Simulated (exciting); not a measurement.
# A series of single points on MoSe

System: MoSe (Fm-3m, 2 atoms in the cell).
Method: Kohn-Sham DFT of a periodic cell, PBEsol, all-electron LAPW+lo, shipped species files, no spin polarisation (exciting sodium).

The 7 runs differ only in the geometry, by an even scaling of the cell at fixed fractional positions. The structure was made by swapping elements on the sites of another compound; it need not be a known phase.

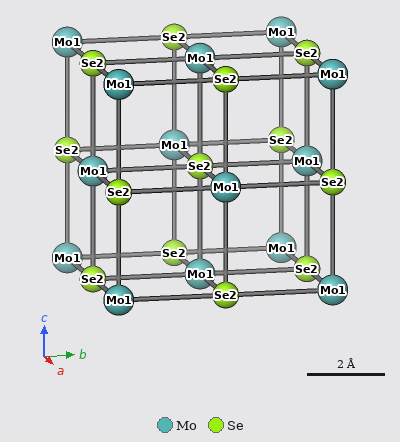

Figure 1. The structure of run 4 (ball-and-stick view of the cell 4 times as large as that of the calculation, set on its symmetry axes, seen slightly off an axis; atoms are numbered from 1 in the order of the input). An atom can appear more than once, as a periodic image.

### Input of run 4
```
<input>
  <title>MoSe</title>
  <structure speciespath="./" tshift="false">
    <crystal scale="1">
      <basevect>0.000000000000 5.466749985442 5.466749985442</basevect>
      <basevect>5.466749985442 0.000000000000 5.466749985442</basevect>
      <basevect>5.466749985442 5.466749985442 0.000000000000</basevect>
    </crystal>
    <species speciesfile="Mo.xml" rmt="2.3">
      <atom coord="0.000000000000 0.000000000000 0.000000000000"/>
    </species>
    <species speciesfile="Se.xml" rmt="2">
      <atom coord="0.500000000000 0.500000000000 0.500000000000"/>
    </species>
  </structure>
  <groundstate do="fromscratch" ngridk="8 8 8" rgkmax="9" gmaxvr="14" lmaxapw="10" lmaxmat="10" lmaxvr="8" xctype="GGA_PBE_SOL" stype="Fermi Dirac" swidth="0.00183747" nempty="14" ValenceRelativity="iora*" epsengy="1e-05" epspot="1e-05" maxscl="60" tforce="true" outputlevel="normal"/>
</input>
```

Command:
```bash
OMP_NUM_THREADS=1 exciting_smp
```

Lattice vectors (Å) and fractional positions of run 4:
```
   0.000000    2.892880    2.892880
   2.892880    0.000000    2.892880
   2.892880    2.892880    0.000000
Mo  0.000000  0.000000  0.000000
Se  0.500000  0.500000  0.500000
```

Run 3 has the same physical settings and fractional positions; its lattice vectors (Å) are:
```
   0.000000    2.873464    2.873464
   2.873464    0.000000    2.873464
   2.873464    2.873464    0.000000
```

### Results, with one run withheld

| run | volume per atom (Å³) | free energy per atom, from the lowest run given (meV) |
| --- | --- | --- |
| 1 | 22.757 | 0.00 |
| 2 | 23.241 | 69.89 |
| 3 | 23.726 | ? |
| 4 | 24.210 | 213.01 |
| 5 | 24.694 | 287.55 |
| 6 | 25.178 | 360.36 |
| 7 | 25.662 | 433.50 |

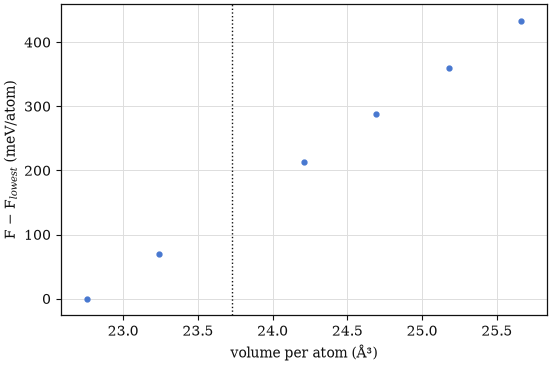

Figure 2. Free energy per atom of the runs given; the dotted line marks run 3.

Estimate the energy of run 3 from the others.

A cubic polynomial in V^(−2/3) (the Birch–Murnaghan form), fitted to the 6 runs given, misses them by at most 0.68 meV per atom. With x = V^(−2/3) − 0.11935 Å⁻², it reads F = 220.19 − 46041 x + 6.0036e+05 x² + 1.5413e+07 x³ (meV per atom). At run 3 it gives 141.06 meV per atom, and the run itself gives 141.08. The fit has no minimum inside this range.

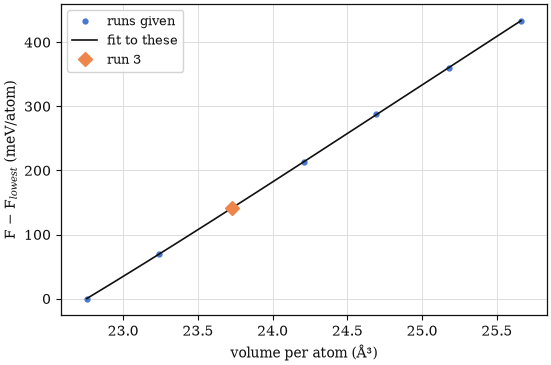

Figure 3. The fit and the withheld run.

### Some lines of the output (run 3)
```
[...]
 Fermi energy                               :         0.27190306
 DOS at Fermi energy (states/Ha/cell)       :       151.26426438
 Absolute change in total energy   (target) :  0.290350E-06  ( 0.100000E-04)
 Total energy                               :     -6475.93807846
 DOS at Fermi energy (states/Ha/cell)       :       151.26424604
 Absolute change in total energy   (target) :  0.111902E-04  ( 0.100000E-04)
 Total energy                               :     -6475.93807861
 DOS at Fermi energy (states/Ha/cell)       :       151.26425456
 Absolute change in total energy   (target) :  0.152490E-06  ( 0.100000E-04)
 Total energy                               :     -6475.93808188
 DOS at Fermi energy (states/Ha/cell)       :       151.26425383
 Absolute change in total energy   (target) :  0.326152E-05  ( 0.100000E-04)
 Total energy                               :     -6475.93808275
 DOS at Fermi energy (states/Ha/cell)       :       151.26425392
```

Wall times with 2 atoms in the input: PBEsol single point, 3.3 min; PBEsol equation of state (6 runs), 3.1 to 4 min each. They ran on one thread of Arm Neoverse V1. The times give a sense of scale, and aren't a controlled comparison. The hosts were shared, so the times are rough.
